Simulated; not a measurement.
# MgPd: what the electrons do

Space group Pm-3m.

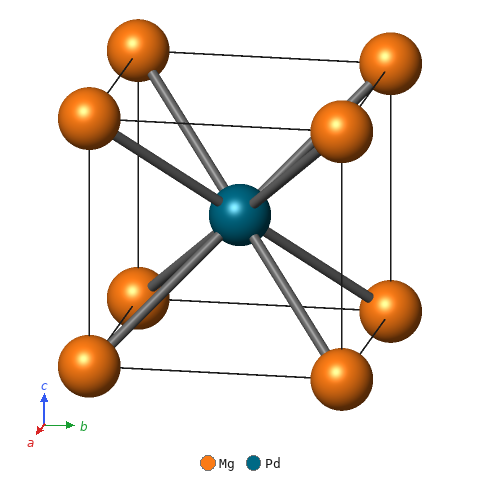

The conventional cell.

The calculation's input:

```
crystal:
  lattice:
    - [3.16, 0.0, 0.0]
    - [0.0, 3.16, 0.0]
    - [0.0, 0.0, 3.16]
  atoms:
    - { symbol: Mg, position: [0.0, 0.0, 0.0] }
    - { symbol: Pd, position: [0.5, 0.5, 0.5] }
basis:
  ecutwfc: 500
  fft_grid_basis: typed
kpoints:
  mp_grid: { grid: [10, 10, 10] }
hamiltonian:
  xc: r2scan
  pseudopotentials: { kind: paw }
scf:
  occupations: { method: gaussian, width: 0.05 }
output:
  forces: true
  stress: true
  eigenvalues: true
  bader: true
  write_density: true
  volumetric_format: npy
  elf: true
```

Run with:

```sh
dft run input.yaml --threads 1 --pin off --max-ram 2560MiB --backend cpu --events-out ev --progress --plain --runs-dir out
```

The picture shows the conventional cell (a = 3.16 Å, b = 3.16 Å, c = 3.16 Å, α = 90.00°, β = 90.00°, γ = 90.00°).

The calculation used DFT r2SCAN, scalar-relativistic, plane waves, PAW.

Core electrons are frozen (PAW), so the maps are meaningful between the atoms, not at the nuclei.

Part 1: Bonding charge

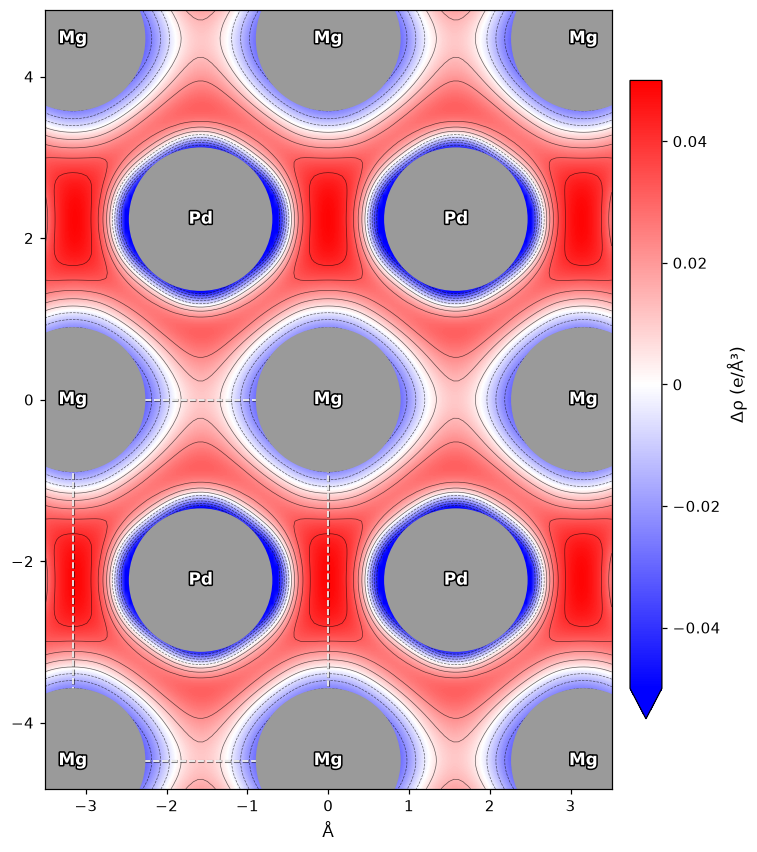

Bonding charge density, ρ(crystal) − Σ ρ(neutral atoms): a map on the (011) plane of the conventional cell, with grey discs over the atomic cores. Cores are masked to 0.9 Å (Mg) and 0.9 Å (Pd).

Q: Describe the bonding charge.

A: Mg–Pd (2.74 Å): Δρ is +0.02 e/Å³ at the midpoint.
- Mg–Mg (3.16 Å): Δρ is +0.011 e/Å³ at the midpoint.
- Pd–Pd (3.16 Å): Δρ is +0.05 e/Å³ at the midpoint.
- Over the whole cell, outside the masked cores, the largest gain, 0.05 e/Å³, lies 1.6 Å from a palladium nucleus and 2.2 Å from a magnesium one, and the largest loss lies at the edge of the masked core of Pd.
- In all about 0.24 e an atom is rearranged against the free atoms.

Part 2: One group of states

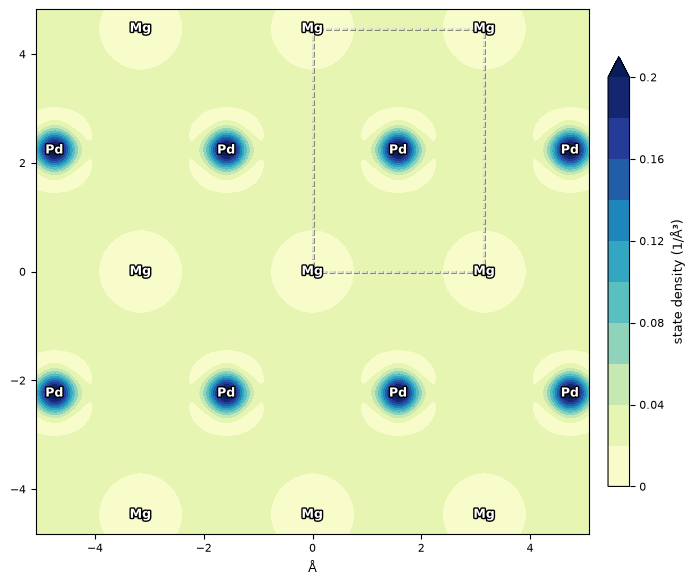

Density of the Kohn–Sham states from −8.0 to −5.3 eV about the Fermi level (the lower third of the occupied valence band), scaled to one electron a cell: a map on the (011) plane of the conventional cell.

Q: Describe these states.

A: Löwdin projections on the PAW files' atomic orbitals give Mg 3s (85 %) and Pd 4d (15 %).
In space (atomic cells sized by Bader volumes) the density divides as Pd about 85 % and Mg about 15 %. The two measures disagree here: the projection uses a minimal set of atomic orbitals, while the spatial cells share out diffuse density by volume.

Part 3: Moving an atom

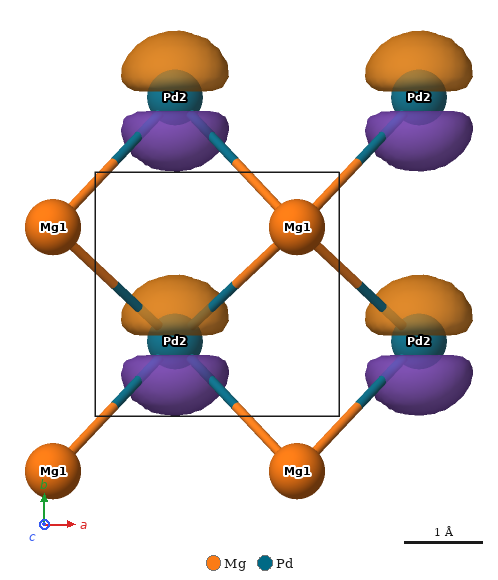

MgPd: one atom of the 2-atom cell (and its periodic copies) was moved a little. Density after less density before, orange at +0.6 and purple at −0.6 e/Å³, seen along the c axis; cell a = 3.16 Å, b = 3.16 Å, c = 3.16 Å, α = 90.00°, β = 90.00°, γ = 90.00°. The lobes lie largely inside the PAW sphere, where the density is a smoothed one.

Q: Find the displaced atom and its direction.

A: Pd2 moved towards the orange lobe, upwards in the picture. In the run the shift was 0.10 Å along [0 1 0] in the axes of the cell drawn.

Q: What restoring force does the calculation give for this move?

A: The force on it changes by 0.42 eV/Å along the move, against it: a stiffness of about 4.2 eV/Å² for this sublattice shift.

Part 4: Taking out a sublattice

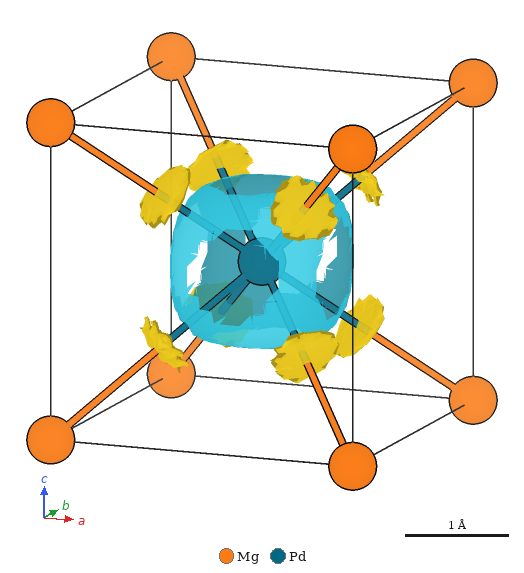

Density of the crystal less the densities of its Mg sublattice and of the rest (Pd), each computed alone with the atoms in place (the rest without spin, the Mg sublattice without): yellow surfaces at +0.02 and cyan ones at −0.02 e/Å³, in the conventional cell seen slightly off an axis (the regions close to the nuclei are left out). Cores are masked to 0.9 Å (Mg) and 0.9 Å (Pd).

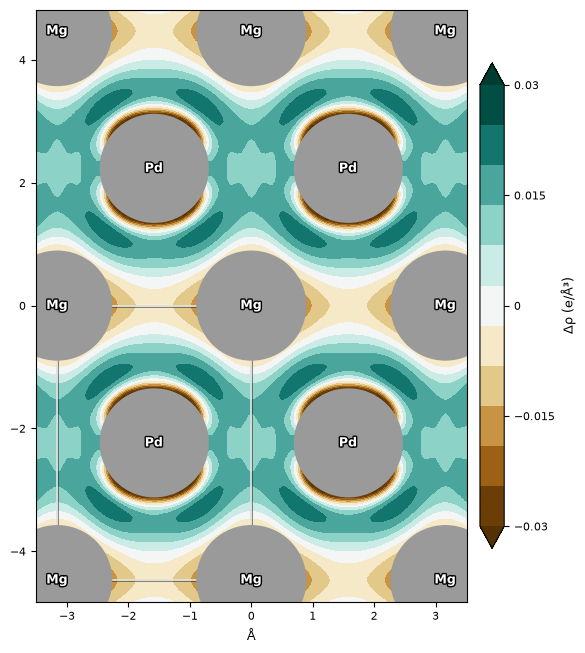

The same field as a map on the (011̄) plane of the conventional cell, with grey discs over the atomic cores.

Q: How does charge move when the Mg sublattice is put in?

A: Over the whole cell, outside the masked cores, the largest gain, 0.02 e/Å³, lies 1.3 Å from a palladium nucleus and 1.4 Å from a magnesium one, and the largest loss lies at the edge of the masked core of Pd. About 0.3 e is rearranged for each Mg atom. By Bader's partition Mg carries +1.58 e, so it gives electrons to the rest. Among metals such charges hang on how the charge between the atoms is shared out.

Q: How much energy binds the Mg sublattice to the rest, with both frozen?

A: E(crystal) − E(Mg sublattice) − E(rest) is −3.8 eV for each Mg atom (negative: bound). The references are the frozen sublattices, not the elements, so this isn't a formation energy. A moment in a sublattice run without spin would make it less negative.

Timing: 5 timed runs behind this took 4.3 to 22 s of wall time each (median 4.8 s), on one thread of Arm Neoverse V1. The hosts were shared with other jobs. The program was a development build.
